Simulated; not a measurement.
# Density of states of Al₃Ru₂

Al₃Ru₂ in the tetragonal space group I4/mmm; a = 3.078 Å and c = 14.286 Å. An LDA calculation by the program (a plane-wave cutoff of 420 eV and 16 × 16 × 16 k-points); the density of states was taken on 22 × 22 × 22 k-points. Zero is the Fermi level.

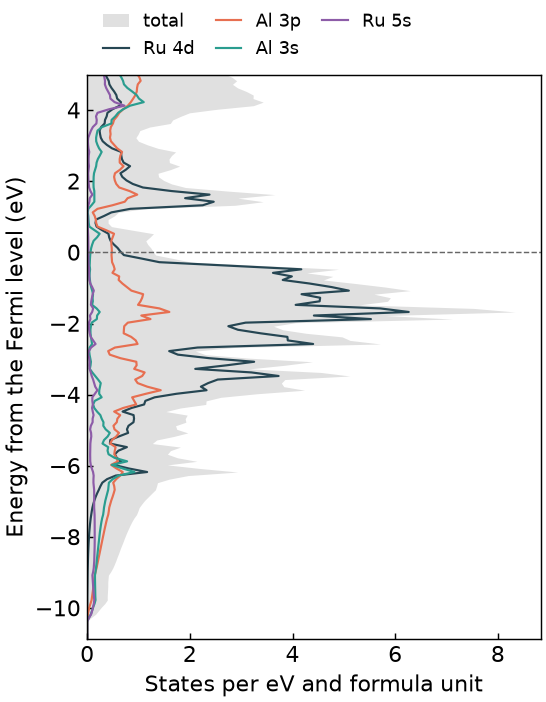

At the Fermi level lie 1.3 states per eV and formula unit, a mix of Ru 4d (53 %) and Al 3p (35 %). From the Fermi level filled states run without a break down to −10.3 eV; the lowest 1 eV of this range is a mix of Al 3s (41 %), Ru 5s (35 %) and Al 3p (24 %). The highest peak of filled states in the plot, at about −1.7 eV, is mainly Ru 4d (76 %) with Al 3p (18 %).

The run says nothing on whether this crystal structure is the stable one.

Cost of the run (SCF, states at listed k-points, bands and DOS, LDA, Al3Ru2, 5 atoms, k-mesh 16×16×16, cutoff 420 eV, dense mesh 22×22×22): 21 s of wall time on 4 threads of Arm Neoverse V2, shared host.
